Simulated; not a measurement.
# C2H4F2: geometry optimisation from a Python script

What geometry does C2H4F2 take? A script is to give a geometry optimisation; the system is C2H4F2.

Computed with an electronic-structure code through its Python package. Level of theory: PBE0/6-31G*.

**Experimental background.**

NIST CCCBDB Release 22 (SRD 101), experimental dipoles reports, for the gas of C2H4F2: dipole moment 2.262 D.

The results are compared with them further down.

### Step 1. Starting point

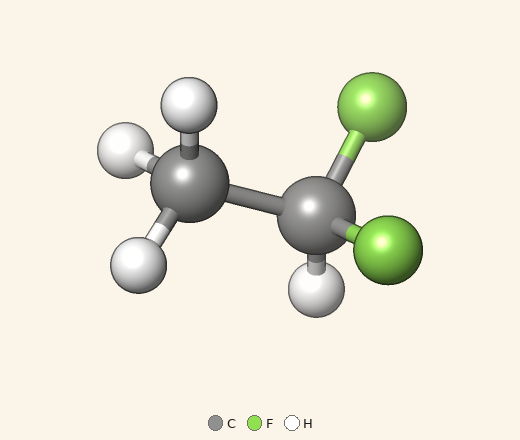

The structure that the script starts from, seen from a chosen angle (carbon grey, fluorine green, hydrogen white).

No structure file is read: the coordinates are typed or built in the script.

### Step 2. The code

The input, opt_c2h4f2.py:

```python
import itertools

import dft
from ase.data import atomic_numbers, covalent_radii
import numpy as np
from rdkit import Chem
from rdkit.Chem import AllChem

params = {
    "basis_set": "6-31G*",
    "xc": "pbe0",
}

rd = Chem.AddHs(Chem.MolFromSmiles("CC(F)F"))
AllChem.EmbedMolecule(rd, randomSeed=849)
AllChem.UFFOptimizeMolecule(rd)
system = dft.Crystal.molecule()
for atom, xyz in zip(rd.GetAtoms(), rd.GetConformer().GetPositions()):
    system = system.atom(atom.GetSymbol(), xyz.round(5).tolist())

job = system.calculation()
job = job.basis(gaussian=params["basis_set"])
job = job.functional(params["xc"])
symbols = [site.symbol for site in system.cartesian_sites]
start = np.array([site.position_ang for site in system.cartesian_sites], dtype=float)
rep = job.relax(force_tolerance=0.02, max_steps=100).run(threads=1).report
end = np.array(rep["positions_ang"])

for key in ("converged", "free_energy_ev", "reference_energy_ev", "n_frozen", "n_occupied", "n_virtual"):
    print(f"{key:22s} {rep[key]}")

radius = [covalent_radii[atomic_numbers[s]] for s in symbols]
span = lambda where, i, j: np.linalg.norm(where[i] - where[j])
bonded = [(i, j) for i, j in itertools.combinations(range(len(symbols)), 2) if min(span(start, i, j), span(end, i, j)) < 1.2 * (radius[i] + radius[j])]
print("pair        before    after (A)")
for i, j in bonded:
    print(f"{symbols[i]}{i}-{symbols[j]}{j}".ljust(10), f"{span(start, i, j):8.4f} {span(end, i, j):8.4f}")
for first, second in list(itertools.combinations(bonded, 2)):
    shared = set(first) & set(second)
    if shared and symbols[(j := shared.pop())] != "H":
        i, k = sorted((set(first) | set(second)) - {j})
        u, v = end[i] - end[j], end[k] - end[j]
        angle = np.degrees(np.arccos(np.clip(u @ v / np.linalg.norm(u) / np.linalg.norm(v), -1, 1)))
        print(f"final angle {symbols[i]}{i}-{symbols[j]}{j}-{symbols[k]}{k}: {angle:.2f} deg")
```

### Step 3. The calls as engine input

The package turns the script's settings into the engine's input:

```yaml
crystal:
  periodic: [false, false, false]
  atoms:
    - { symbol: C, position_ang: [0.77827, 0.05022, -0.06665] }
    - { symbol: C, position_ang: [-0.73223, -0.09552, 0.02609] }
    - { symbol: F, position_ang: [-1.34254, 1.05249, -0.44464] }
    - { symbol: F, position_ang: [-1.10207, -0.30271, 1.34226] }
    - { symbol: H, position_ang: [1.07717, 0.21388, -1.12356] }
    - { symbol: H, position_ang: [1.11445, 0.91487, 0.54387] }
    - { symbol: H, position_ang: [1.26988, -0.87217, 0.30845] }
    - { symbol: H, position_ang: [-1.06294, -0.96105, -0.58583] }
basis:
  gaussian:
    orbitals: "6-31G*"
hamiltonian:
  xc: pbe0
relax:
  f_tol: 0.02
  max_steps: 100
```

### Step 4. Launch

Command:

```bash
> python opt_c2h4f2.py
```

The program printed:

```text
converged              True
free_energy_ev         -7565.233920501708
reference_energy_ev    -7565.233920501708
n_frozen               0
n_occupied             [17, 17]
n_virtual              [51, 51]
pair        before    after (A)
C0-C1        1.5203   1.5018
C0-H4        1.1105   1.0931
C0-H5        1.1106   1.0935
C0-H6        1.1105   1.0931
C1-F2        1.3827   1.3613
C1-F3        1.3828   1.3613
C1-H7        1.1104   1.0964
final angle C1-C0-H4: 110.22 deg
final angle C1-C0-H5: 109.15 deg
final angle C1-C0-H6: 110.22 deg
final angle C0-C1-F2: 109.90 deg
final angle C0-C1-F3: 109.90 deg
final angle C0-C1-H7: 113.73 deg
final angle H4-C0-H5: 109.08 deg
final angle H4-C0-H6: 109.06 deg
final angle H5-C0-H6: 109.08 deg
final angle F2-C1-F3: 107.59 deg
final angle F2-C1-H7: 107.75 deg
final angle F3-C1-H7: 107.75 deg
```

Run time: 11 s. Hardware: 1 thread of Arm Neoverse V1, shared host; peak memory 0.25 GiB.

### Step 5. The run's own record

From the engine's report, whether the script printed it or not:

| item | value |
| --- | --- |
| SCF cycles in all | 43 |
| orbitals | 68 |
| total energy (eV) | -7565.23392 |

### Step 6. The relaxation, step by step

Step by step:

```
step  energy from step 1 (eV)  largest force component (eV/Å)
   1                   0.0000                          1.0758
   2                  -0.0632                          0.3080
   3                  -0.0688                          0.0585
   4                  -0.0689                          0.0096
```

Step 1 is the start.

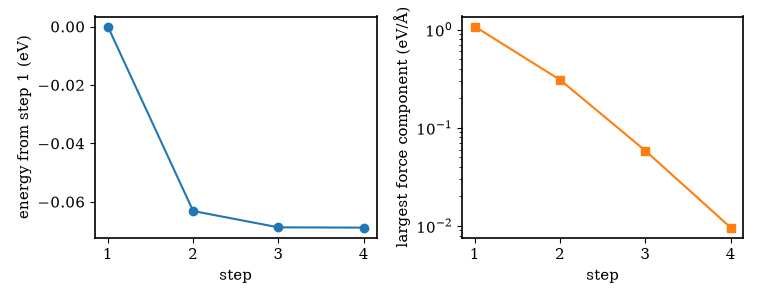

Energy and largest force along the relaxation.

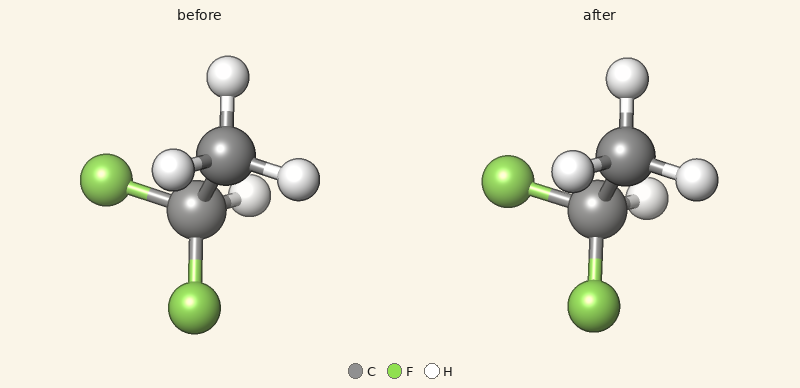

The structure before (left) and after (right) the relaxation, drawn at the same scale.

Before: Bond lengths: C1–C2 1.520 Å, C2–F3 1.383 Å, C2–F4 1.383 Å, C1–H5 1.110 Å, C1–H6 1.111 Å, C1–H7 1.110 Å, C2–H8 1.110 Å. Angles: C1–C2–F3 109.8°, C1–C2–F4 109.8°, C1–C2–H8 109.7°, F3–C2–F4 109.3°, F3–C2–H8 109.2°, F4–C2–H8 109.2°, C2–C1–H5 109.9°, C2–C1–H6 110.0°, C2–C1–H7 109.9°, H5–C1–H6 109.1°, H5–C1–H7 108.9°, H6–C1–H7 109.1°.

After: Bond lengths: C1–C2 1.502 Å, C2–F3 1.361 Å, C2–F4 1.361 Å, C1–H5 1.093 Å, C1–H6 1.093 Å, C1–H7 1.093 Å, C2–H8 1.096 Å. Angles: C1–C2–F3 109.9°, C1–C2–F4 109.9°, C1–C2–H8 113.7°, F3–C2–F4 107.6°, F3–C2–H8 107.7°, F4–C2–H8 107.7°, C2–C1–H5 110.2°, C2–C1–H6 109.2°, C2–C1–H7 110.2°, H5–C1–H6 109.1°, H5–C1–H7 109.1°, H6–C1–H7 109.1°.

### Step 7. Results

```
                    quantity          value
                total energy  -7565.2339 eV
               dipole moment         1.94 D
     moves of the relaxation              3
               energy gained       0.069 eV
last largest force component    0.0096 eV/Å
```

In words: After 3 moves the largest shift is 0.046 Å, of atom 8 (H). Against the measured dipole moment of C2H4F2, 2.262 D (NIST CCCBDB Release 22 (SRD 101), experimental dipoles), the calculated 1.94 D is off by -14.1 %. The end point is the stationary point reached from this start; no frequency run checks that it is a minimum, and the basis set is modest.
